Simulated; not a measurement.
## How TiC (Fm-3m) expands on warming

Wanted: α(T), C_P(T) and B(T) of TiC in the quasi-harmonic approximation.

What experiment has found for this phase:
- heat capacity C_P per formula unit 33.9 J/mol/K near room temperature (given in “High-Throughput Prediction of Finite-Temperature Properties using the Quasi-Harmonic Approximation”, 2016, arXiv:1603.06924)

Main program and level: unnamed code; DFT PBEsol, scalar-relativistic, plane waves, PAW.

The database entry behind the starting cell differs from later determinations by our own check (0.1 to 0.3 % short, probably kX units), so it need not match the best structure at ambient conditions.

## Step 1: The structure

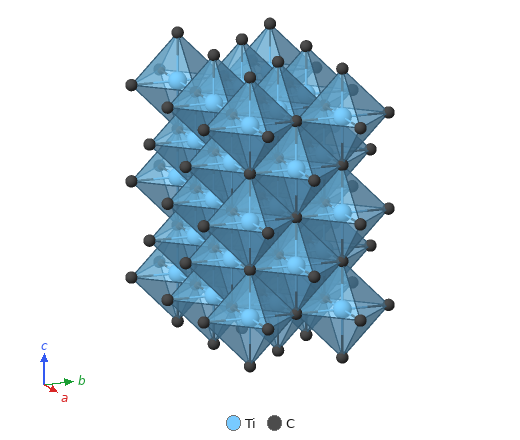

Start, viewed from a free direction; titanium blue, carbon dark grey. 2×1×2 cells are drawn. This picture shows the conventional cell, with its axes. Some periodic images of atoms are drawn too.

## Step 2: A first coarse run

Before spending time, one coarse run tells the gap and the pressure of the starting cell.

input.yaml reads:

```yaml
crystal:
  lattice:
    - [0.0, 2.1593, 2.1593]
    - [2.1593, 0.0, 2.1593]
    - [2.1593, 2.1593, 0.0]
  atoms:
    - { symbol: Ti, position: [0.0, 0.0, 0.0] }
    - { symbol: C, position: [0.5, 0.5, 0.5] }
kpoints:
  mp_grid: { grid: [8, 8, 8] }
hamiltonian:
  xc: pbesol
scf:
  occupations: { method: gaussian, width: 0.1 }
  lower_state_search: "off"
output:
  forces: true
  stress: true
  eigenvalues: true
```

Launch:

```sh
$ dft run input.yaml --threads 8 --pin off --max-ram 16384MiB --backend cpu --events-out ev --progress --plain --runs-dir out
```

Numbers of over 12 decimals in the logs are rounded to 6 here.

The program printed:

```text
Engine: dft, aarch64-unknown-linux-gnu
Pseudopotentials: kind: paw
Pseudopotential: Ti, paw, valence charge 12, recommended cutoff 420 eV (normal), Ti.paw
Pseudopotential: C, paw, valence charge 4, recommended cutoff 420 eV (normal), C.paw
Functional definition: PBEsol
  exchange = pbesol_x
  correlation = pbesol_c
Crystal: 2 atoms, lattice volume = 20.136 Å³
Basis set: ecut = 420 eV, 411 PW (Γ), exchange–correlation on 48×48×48 points (8 copies of the dense FFT grid, shifted against one another)
Bands: 12, of which v1, the nominal top of the filled ones, is band 8 counted from 1 (7 counted from 0)
Symmetry: 48 space group operations
Space group: Fm-3m (ITA 225), of the structure as read, at distance tolerance 2.7e-5 Å
k-points: 29 of 512
Non-local potential: Ti, projectors of the file, l = 0: 3, l = 1: 2, l = 2: 3, l = 3: 1
Non-local potential: C, projectors of the file, l = 0: 2, l = 1: 2, l = 2: 1
PAW form: soft (Blöchl's): semilocal exchange-correlation on the pseudo side does not see the compensation charge
PAW frozen core: Ti, regenerated for the run's functional, and the local potential with it (the file was generated under x = pbe(κ = 0.804, μ = 0.219515), c = pbe(β = 0.066725))
PAW frozen core: C, regenerated for the run's functional, and the local potential with it (the file was generated under x = pbe(κ = 0.804, μ = 0.219515), c = pbe(β = 0.066725))
PAW one-centre angular grid: Ti, 590 points (default); XC on 64 Gauss nodes
PAW one-centre angular grid: C, 110 points (default); XC on 64 Gauss nodes
Initial density: superposition of atomic densities (neutral atoms: chi_scale 0, normalization atom), corrected by the library's trained network
Initial wavefunctions: pseudopotential atomic-orbital guess
Functional: x = pbesol(κ = 0.804, μ = 0.123457), c = pbesol(β = 0.046)
SCF iter   1: F=—  HF=-2722.418260 eV  |F-HF|=—  |Δ(HF+E_count)|=         —  Δρ=1.02e-2  dr2=2.33e-2  ethr=1.77e-3  ⟨swp⟩=4.4  Hψ=1730  notcnv=0
preconditioner: auto → none  [insulator: Δε(μ)=0.188 eV  Ē_g=7.917 eV  σ=0.100 eV  W_gap=0.57  n_scr=8 (ndim 8)  ℏωp=23.4 eV  f_vac=0.000  D(μ)=0.36/eV (n_scr^D=0)  ε∞_Penn≈9.7]
SCF iter   2: F=—  HF=-2722.413111 eV  |F-HF|=—  |Δ(HF+E_count)|=   5.15e-3  Δρ=3.70e-3  dr2=3.28e-3  ethr=1.46e-4  ⟨swp⟩=1.2  Hψ=589  notcnv=0
SCF iter   3: F=—  HF=-2722.412540 eV  |F-HF|=—  |Δ(HF+E_count)|=   5.71e-4  Δρ=6.19e-4  dr2=7.56e-5  ethr=2.05e-5  ⟨swp⟩=2.0  Hψ=391  notcnv=0  defer=2
SCF iter   4: F=—  HF=-2722.412527 eV  |F-HF|=—  |Δ(HF+E_count)|=   1.26e-5  Δρ=8.31e-5  dr2=7.57e-7  ethr=4.72e-7  ⟨swp⟩=2.0  Hψ=390  notcnv=0  defer=2
iter 5 did not close the SCF: its close was put off for the readings that it lacked (scf_convergence_deferred on its scf_iter line)
SCF iter   5: F=-2722.412527 eV  HF=-2722.412527 eV  |F-HF|=1.20e-8  |Δ(HF+E_count)|=   2.31e-7  Δρ=1.25e-5  dr2=2.40e-8  ethr=4.73e-9  ⟨swp⟩=2.1  Hψ=452  notcnv=0  defer=2
SCF iter   6: F=-2722.412527 eV  HF=-2722.412527 eV  |F-HF|=1.59e-10  |Δ(HF+E_count)|=  4.21e-10  Δρ=1.08e-6  dr2=2.17e-10  ethr=1.50e-10  ⟨swp⟩=2.1  Hψ=1126  notcnv=0
SCF 1 converged in 6 iterations: F = -2722.412527 eV  dr2 = 2.17e-10
  greatest PAW one-centre occupation: 0.999 electrons in one spin orbital (limit 2), on the Ti atom at site 0 (counted from 0), in its partial waves of l = 0
SCF converged after 6 iterations
Free energy (F): -2722.412527 eV
Harris-Foulkes:  -2722.412527 eV  (|F-HF|=1.59e-10)
Internal energy: -2722.410678 eV  (E = F + TS)
E sigma→0 (E₀):  -2722.411603 eV
Entropy (-TS):   -0.001849 eV (-0.925 meV/atom)
Fermi energy:    14.688530 eV
--- Per-component energies (eV) ---
  E_band       = -108.766999
  E_kinetic    = 362.118587
  E_local      = -770.143018  (includes V_loc(G=0)·N_el)
  E_nonlocal   = 33.255588
  E_hartree    = 312.239112
  E_xc         = -146.392176
  E_vxc        = -183.511364  (∫ρ·V_xc dr)
  E_paw        = -1116.243774  (= ΣΔE_a)
  E_vpaw       = -174.965110  (= ΣTr[D̂ρ^β])
  E_aug_tail   = 0.000135  (compensation charges beyond the density's cutoff)
  E_ewald      = -1397.405618
  E_core_change = 0.160485  (= ΣΔE_core)
  E_smearing   = -0.001849  (= −TS)
  E_closure    = 0.000000  (closes the sum)
  Σ components = -2722.412527   (vs F -2722.412527, Δ=0.00e0)
--- Forces (eV/Å), atoms counted from 1 ---
  atom   1  Ti    -0.00000000     0.00000000     0.00000000
  atom   2  C      0.00000000    -0.00000000    -0.00000000
  max |Σ_I F_I| component: 2.83e-30 eV/Å
--- Stress (GPa, compression-positive) ---
       -4.534522       0.000000       0.000000
       -0.000000      -4.534522      -0.000000
       -0.000000      -0.000000      -4.534522
  P = ⅓ Tr σ = -4.5345 GPa (-45.345 kbar)
--- Band table (eV; the first three rows and the last of 29) ---
  k-point 0: bands = [... 4 lower, 2.3196, 15.4060, 15.4060, 15.4060, 16.4493, 16.4493, 16.4493, 16.4921]
  k-point 1: bands = [... 4 lower, 2.6760, 14.0851, 14.4517, 14.4517, 15.8415, 15.8415, 17.0147, 18.5717]
  k-point 2: bands = [... 4 lower, 3.6568, 11.9700, 13.0253, 13.0253, 16.5119, 16.5119, 17.6012, 20.6811]
  k-point 28: bands = [... 4 lower, 5.2544, 11.5546, 11.5546, 12.0076, 17.5630, 17.5630, 18.3204, 19.9924]
```

It took 0.84 s on 8 threads of Arm Neoverse V1, shared host; peak memory 0.29 GiB; 1.6 s of CPU time.

Numbers from this step:

```yaml
pressure: -4.535 GPa
volume_per_atom: 10.07 Å³/atom
gap_on_the_k_mesh: 0 eV
```

The start is under -4.5 GPa at this level and looks like a metal on this mesh.

## Step 3: Relaxation

Phonons are second derivatives about a minimum, so cell and atoms are relaxed first, inside the symmetry of the start.

input.yaml, as its differences from that of step 2:

```diff
@@ -9,3 +9,3 @@
 kpoints:
-  mp_grid: { grid: [8, 8, 8] }
+  mp_grid: { grid: [16, 16, 16] }
 hamiltonian:
@@ -19 +19,6 @@
   eigenvalues: true
+relax:
+  adjacent_minimum: "off"
+  f_tol: 0.005
+  max_steps: 80
+  cell: { stress_tol: 0.05 }
```

The program printed:

```text
[...]
Crystal: 2 atoms, lattice volume = 20.136 Å³
Basis set: ecut = 420 eV, 411 PW (Γ), exchange–correlation on 48×48×48 points (8 copies of the dense FFT grid, shifted against one another)
Bands: 12, of which v1, the nominal top of the filled ones, is band 8 counted from 1 (7 counted from 0)
Symmetry: 48 space group operations
[...]
k-points: 145 of 4096
[...]
SCF iter   1: F=—  HF=-2722.420580 eV  |F-HF|=—  |Δ(HF+E_count)|=         —  Δρ=1.05e-2  dr2=2.50e-2  ethr=1.77e-3  ⟨swp⟩=4.3  Hψ=8658  notcnv=0
[...]
SCF iter   6: F=-2722.414459 eV  HF=-2722.414459 eV  |F-HF|=4.55e-13  |Δ(HF+E_count)|=   1.79e-9  Δρ=4.82e-7  dr2=1.86e-11  ethr=6.77e-11  ⟨swp⟩=2.0  Hψ=5185  notcnv=0
SCF 1 converged in 6 iterations: F = -2722.414459 eV  dr2 = 1.86e-11
[...]
relax step   1: F+E_penalty+E_count = -2722.41445866 eV  Δ(F+E_penalty+E_count) = +0.000e0 eV  max|allowed force component| = 2.353e-29 eV/Å  Δτ_max = 0.0000 Å  P = -4.559 GPa  Ω = 20.136 Å³  (6 SCF iters, dr2 threshold 1.00e-7 eV, accepted)
Crystal: 2 atoms, lattice volume = 19.826 Å³
Basis set: ecut = 420 eV, 387 PW (Γ), exchange–correlation on 48×48×48 points (8 copies of the dense FFT grid, shifted against one another)
[...]
iter 1 solved again at ethr=2.28e-5 eV; its pass at ethr=3.10e-3 eV (dr2=3.65e-3 eV) is discarded
[...]
SCF iter   6: F=-2722.419959 eV  HF=-2722.419959 eV  |F-HF|=7.73e-12  |Δ(HF+E_count)|=  6.82e-11  Δρ=2.65e-7  dr2=7.93e-12  ethr=1.00e-12  ⟨swp⟩=1.0  Hψ=5272  notcnv=0
SCF 2 converged in 6 iterations: F = -2722.419959 eV  dr2 = 7.93e-12
relax step   2: F+E_penalty+E_count = -2722.41995889 eV  Δ(F+E_penalty+E_count) = -5.500e-3 eV  max|allowed force component| = 1.223e-29 eV/Å  Δτ_max = 0.0000 Å  P = -0.538 GPa  Ω = 19.826 Å³  energy of the carried Pulay correction = +5.148e-4 eV  (6 SCF iters, dr2 threshold 2.00e-7 eV, accepted)
Crystal: 2 atoms, lattice volume = 19.785 Å³
[...]
SCF iter   6: F=-2722.420094 eV  HF=-2722.420094 eV  |F-HF|=4.55e-13  |Δ(HF+E_count)|=  1.36e-12  Δρ=4.93e-8  dr2=4.00e-13  ethr=1.00e-12  ⟨swp⟩=1.0  Hψ=4060  notcnv=0
SCF 3 converged in 6 iterations: F = -2722.420094 eV  dr2 = 4.00e-13
relax step   3: F+E_penalty+E_count = -2722.42009389 eV  Δ(F+E_penalty+E_count) = -1.350e-4 eV  max|allowed force component| = 7.560e-31 eV/Å  Δτ_max = 0.0000 Å  P = +0.014 GPa  Ω = 19.785 Å³  energy of the carried Pulay correction = +5.830e-4 eV  (6 SCF iters, dr2 threshold 2.00e-7 eV, accepted)
[...]
SCF iter   8: F=-2722.419545 eV  HF=-2722.419545 eV  |F-HF|=4.55e-13  |Δ(HF+E_count)|=    0.00e0  Δρ=2.22e-10  dr2=7.90e-18  ethr=1.00e-12  ⟨swp⟩=1.9  Hψ=4305  notcnv=0
SCF 4 converged in 8 iterations: F = -2722.419545 eV  dr2 = 7.90e-18
relax step   4: F+E_penalty+E_count = -2722.41954507 eV  Δ(F+E_penalty+E_count) = +5.488e-4 eV  max|allowed force component| = 3.320e-30 eV/Å  Δτ_max = 0.0000 Å  P = -0.023 GPa  Ω = 19.785 Å³  stress off target by 2.32e-2 GPa  SCF on the basis re-selected at this cell (its energy is not comparable with the rows above)  (8 SCF iters)
basis re-selected at this cell: Δ(F+E_penalty+E_count) = +5.488e-4 eV, ΔP = -0.037 GPa vs the last step (what re-selecting the basis moved, of the pressure what is left beyond the Pulay correction that the steps carried, after the strain that the cell walked since its last selection, with what the two solves' SCF thresholds leave and, on support functions, any second-order correction that the steps lacked; it is no m [...]
SCF converged after 8 iterations
Free energy (F): -2722.419545 eV
[...]
Internal energy: -2722.417594 eV  (E = F + TS)
E sigma→0 (E₀):  -2722.418570 eV
Entropy (-TS):   -0.001951 eV (-0.975 meV/atom)
Fermi energy:    15.028510 eV
[...]
--- Stress (GPa, compression-positive) ---
       -0.023234      -0.000000       0.000000
       -0.000000      -0.023234      -0.000000
       -0.000000      -0.000000      -0.023234
  P = ⅓ Tr σ = -0.0232 GPa (-0.232 kbar)
--- Band table (eV; the first three rows and the last of 145) ---
  k-point 0: bands = [... 4 lower, 2.5424, 15.7182, 15.7182, 15.7182, 16.7738, 16.7738, 16.7738, 16.8366]
  k-point 1: bands = [... 4 lower, 2.6350, 15.2683, 15.5221, 15.5221, 16.0955, 16.0955, 17.0184, 17.8472]
  k-point 2: bands = [... 4 lower, 2.9067, 14.3754, 14.7461, 14.7461, 16.1652, 16.1652, 17.3605, 18.9482]
  k-point 144: bands = [... 4 lower, 5.5091, 11.8264, 11.8264, 12.2699, 17.9286, 17.9286, 18.7161, 20.4487]
--- Relaxed structure (3 steps of the walk, 3 accepted, 1 SCFs on fresh bases) ---
  F+E_penalty+E_count = -2722.41954507 eV   max|allowed force component| = 3.320e-30 eV/Å   (the final SCF, on the basis selected at the relaxed cell)
  cell:  # Å, volume = 19.7848 Å³
    - [0, 2.146678, 2.146678]
    - [2.146678, 0, 2.146678]
    - [2.146678, 2.146678, 0]
  atoms:
    - { symbol: Ti, position: [0, 0, 0] }
    - { symbol: C, position: [0.5, 0.5, 0.5] }
```

It took 1.9 s on 8 threads; peak memory 0.36 GiB.

Relaxation path:

| step | energy less that of the first step (eV) | largest force component (eV/Å) | pressure (GPa) | volume (Å³) |
| --- | --- | --- | --- | --- |
| 1 | 0.0000 | 0.0000 | -4.56 | 20.14 |
| 2 | -0.0055 | 0.0000 | -0.54 | 19.83 |
| 3 | -0.0056 | 0.0000 | 0.01 | 19.78 |
| 4* | -0.0051 | 0.0000 | -0.02 | 19.78 |

Relaxation steps marked * repeat the geometry before them on a plane-wave basis chosen anew for their cell, so energy and pressure can jump there.

The run keeps the 48 symmetry operations that it works with, so distortions that break them were not tested.

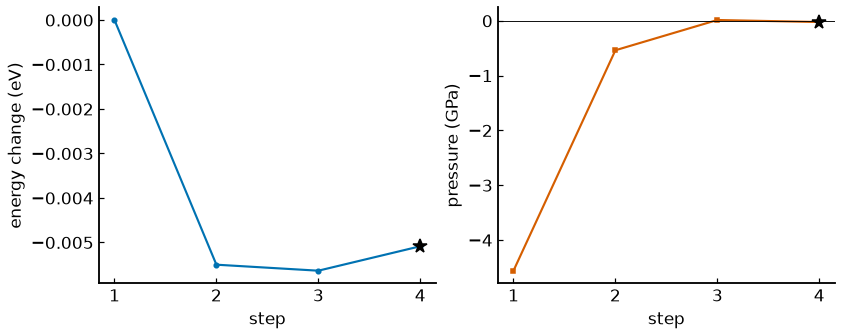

Energy and pressure along the relaxation. Stars mark steps on a basis chosen anew.

```
conventional cell, symmetrised  before  after  change
                         a (Å)   4.319  4.293  -0.6 %
                         b (Å)   4.319  4.293  -0.6 %
                         c (Å)   4.319  4.293  -0.6 %
              volume (Å³/atom)   10.07   9.89  -1.7 %
```

Final coordinates:

```xyz
2
Lattice="0.0000 2.1467 2.1467 2.1467 0.0000 2.1467 2.1467 2.1467 0.0000" Properties=species:S:1:pos:R:3 pbc="T T T"
Ti    0.0000    0.0000    0.0000
C     2.1467    2.1467    2.1467
```

Numbers from this step:

```
pressure        : -0.02323 GPa
volume per atom : 9.892 Å³/atom
```

The relaxation ends with a pressure of -0.02 GPa.

## Step 4: Tight relaxation

The thresholds are tightened for a last relaxation ahead of the phonons, and where mesh or smearing change with them the cell follows.

input.yaml reads:

```yaml
crystal:
  lattice:
    - [0.0, 2.1466778628, 2.1466778628]
    - [2.1466778628, 0.0, 2.1466778628]
    - [2.1466778628, 2.1466778628, 0.0]
  atoms:
    - { symbol: Ti, position: [0.0, 0.0, 0.0] }
    - { symbol: C, position: [0.5, 0.5, 0.5] }
kpoints:
  mp_grid: { grid: [16, 16, 16] }
hamiltonian:
  xc: pbesol
scf:
  occupations: { method: methfessel_paxton, width: 0.2 }
  lower_state_search: "off"
output:
  forces: true
  stress: true
  eigenvalues: true
  write_density: true
  write_potential: true
  elf: true
  volumetric_format: npy
relax:
  adjacent_minimum: "off"
  f_tol: 0.001
  max_steps: 60
  cell: { stress_tol: 0.01 }
```

The program printed:

```text
[...]
Crystal: 2 atoms, lattice volume = 19.785 Å³
Basis set: ecut = 420 eV, 387 PW (Γ), exchange–correlation on 48×48×48 points (8 copies of the dense FFT grid, shifted against one another)
Bands: 12, of which v1, the nominal top of the filled ones, is band 8 counted from 1 (7 counted from 0)
Symmetry: 48 space group operations
[...]
k-points: 145 of 4096
[...]
SCF iter   1: F=—  HF=-2722.424964 eV  |F-HF|=—  |Δ(HF+E_count)|=         —  Δρ=1.05e-2  dr2=2.45e-2  ethr=1.77e-3  ⟨swp⟩=4.4  Hψ=8493  notcnv=0
[...]
SCF iter   5: F=-2722.418911 eV  HF=-2722.418911 eV  |F-HF|=4.71e-9  |Δ(HF+E_count)|=   7.46e-7  S|Δr|=    0.00e0  Δρ=5.89e-6  dr2=7.09e-9  ethr=6.25e-10  ⟨swp⟩=8.2  Hψ=10815  notcnv=0
SCF 1 converged in 5 iterations: F = -2722.418911 eV  dr2 = 7.09e-9
[...]
relax step   1: F+E_penalty+E_count = -2722.41891063 eV  Δ(F+E_penalty+E_count) = +0.000e0 eV  max|allowed force component| = 3.024e-30 eV/Å  Δτ_max = 0.0000 Å  P = -0.024 GPa  Ω = 19.785 Å³  (5 SCF iters, dr2 threshold 1.00e-7 eV, accepted)
Crystal: 2 atoms, lattice volume = 19.783 Å³
[...]
SCF iter   3: F=-2722.418913 eV  HF=-2722.418913 eV  |F-HF|=6.46e-11  |Δ(HF+E_count)|=   2.78e-9  S|Δr|=    0.00e0  Δρ=6.68e-7  dr2=1.00e-10  ethr=8.70e-12  ⟨swp⟩=4.8  Hψ=7944  notcnv=0
SCF 2 converged in 3 iterations: F = -2722.418913 eV  dr2 = 1.00e-10
relax step   2: F+E_penalty+E_count = -2722.41891325 eV  Δ(F+E_penalty+E_count) = -2.627e-6 eV  max|allowed force component| = 1.052e-29 eV/Å  Δτ_max = 0.0000 Å  P = -0.003 GPa  Ω = 19.783 Å³  energy of the carried Pulay correction = +2.503e-6 eV  (3 SCF iters, dr2 threshold 1.39e-9 eV, accepted)
[...]
SCF iter   3: F=-2722.418902 eV  HF=-2722.418902 eV  |F-HF|=4.55e-13  |Δ(HF+E_count)|=  1.55e-11  S|Δr|=    0.00e0  Δρ=3.97e-8  dr2=2.88e-13  ethr=1.00e-12  ⟨swp⟩=3.1  Hψ=6646  notcnv=0
SCF 3 converged in 3 iterations: F = -2722.418902 eV  dr2 = 2.88e-13
relax step   3: F+E_penalty+E_count = -2722.41890238 eV  Δ(F+E_penalty+E_count) = +1.087e-5 eV  max|allowed force component| = 1.118e-29 eV/Å  Δτ_max = 0.0000 Å  P = -0.003 GPa  Ω = 19.783 Å³  stress off target by 2.84e-3 GPa  SCF on the basis re-selected at this cell (its energy is not comparable with the rows above)  (3 SCF iters)
[...]
SCF converged after 3 iterations
Stability not checked: this state was not tested for a lower state beside it, because cold or Methfessel-Paxton smearing, or corrected tetrahedra, fill the levels in a way that the test cannot read (fill_not_monotonic; see scf.lower_state_search)
Free energy (F): -2722.418902 eV
[...]
Internal energy: -2722.418491 eV  (E = F + TS)
E sigma→0 (E₀):  -2722.418800 eV
Entropy (-TS):   -0.000411 eV (-0.206 meV/atom)
Fermi energy:    15.032167 eV
Step filling:    the computed levels leave a gap of 0.0000 eV = 0.0 smearing widths at the electron count; against every level under it full and every level over it empty, smearing changes F+E_penalty+E_count by -0.610 meV and its σ→0 estimate by -0.507 meV
[...]
--- Stress (GPa, compression-positive) ---
       -0.002843      -0.000000      -0.000000
       -0.000000      -0.002843      -0.000000
       -0.000000      -0.000000      -0.002843
  P = ⅓ Tr σ = -0.0028 GPa (-0.028 kbar)
--- Band table (eV; the first three rows and the last of 145) ---
  k-point 0: bands = [... 4 lower, 2.5436, 15.7192, 15.7192, 15.7192, 16.7757, 16.7757, 16.7757, 16.8377]
  k-point 1: bands = [... 4 lower, 2.6362, 15.2695, 15.5233, 15.5233, 16.0967, 16.0967, 17.0201, 17.8487]
  k-point 2: bands = [... 4 lower, 2.9080, 14.3767, 14.7474, 14.7474, 16.1663, 16.1663, 17.3622, 18.9498]
  k-point 144: bands = [... 4 lower, 5.5106, 11.8277, 11.8277, 12.2712, 17.9300, 17.9300, 18.7173, 20.4503]
--- Relaxed structure (2 steps of the walk, 2 accepted, 1 SCFs on fresh bases) ---
[...]
cell:  # Å, volume = 19.7833 Å³
    - [0, 2.146624, 2.146624]
    - [2.146624, 0, 2.146624]
    - [2.146624, 2.146624, 0]
  atoms:
    - { symbol: Ti, position: [0, 0, 0] }
    - { symbol: C, position: [0.500000, 0.500000, 0.500000] }
```

The job ended after 1.4 s (8 threads; peak memory 0.36 GiB; 7.9 s of CPU time).

Little changed from the start: no atom moved by 0.005 Å and no cell edge by 0.1 %.

This step gave:

- pressure: -0.002843 GPa

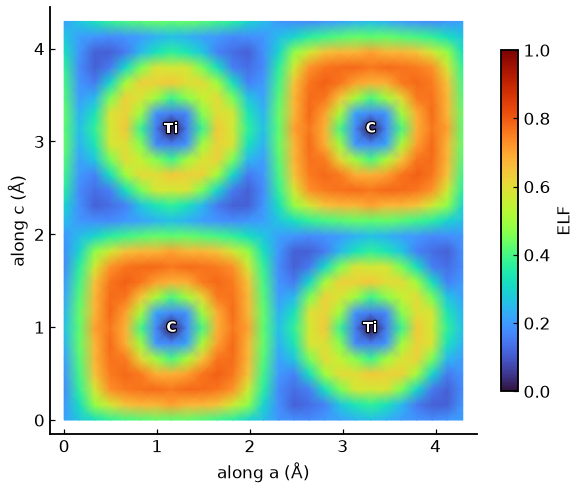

ELF in the ac plane of the conventional cell at fractional y = 0.000, with atoms of Ti and C within 0.2 Å of it. It is the smooth field of the valence electrons, not physical close to the nuclei. The map starts off the cell's origin, so that atoms lie inside it.

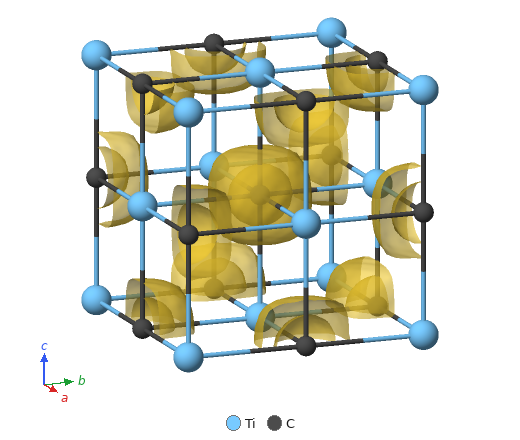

Surface of ELF = 0.71.

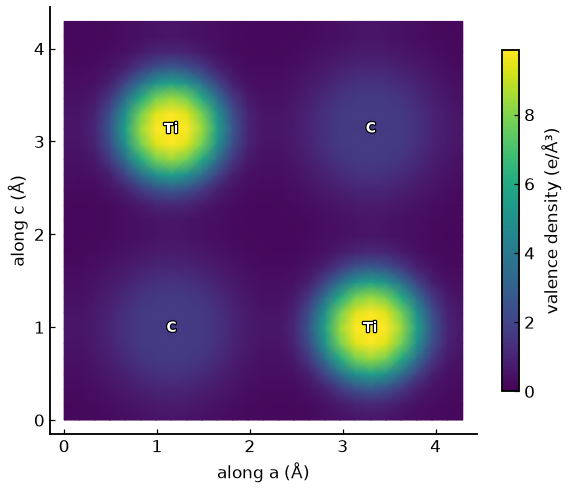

Valence density in the ac plane of the conventional cell at fractional y = 0.000, with atoms of Ti and C within 0.2 Å of it. It is the smooth field of the valence electrons, not physical close to the nuclei. The map starts off the cell's origin, so that atoms lie inside it.

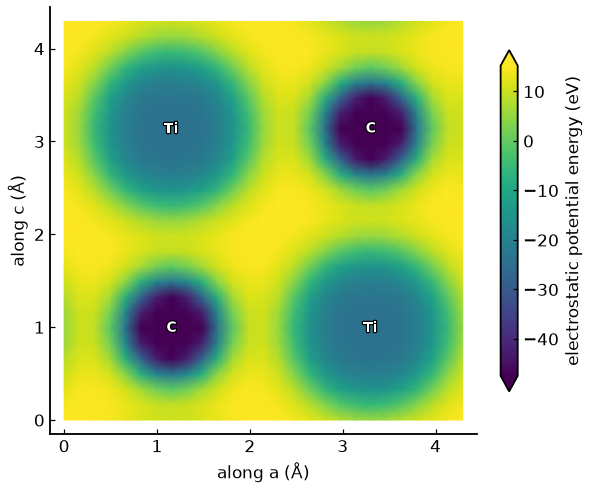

Electrostatic potential energy in the ac plane of the conventional cell at fractional y = 0.000, with atoms of Ti and C within 0.2 Å of it. With pseudopotentials it is smooth inside the atoms' cores, unlike the true potential. The map starts off the cell's origin, so that atoms lie inside it.

The residual pressure is -0.0028 GPa, small enough for phonons.

(Continued in part 2 of 4.)

[Logs are printed without paths, hosts, clocks, repeated set-up lines and the standing remarks that a program may print on its own settings, such as how far it seeks lower states.]

[Hosts, paths, dates, database ids (printed as entryN), source tags and the programs' standing remarks are cut or masked in the printed files.]

[A step with changed settings may run another functional than the one named; its input shows which.]
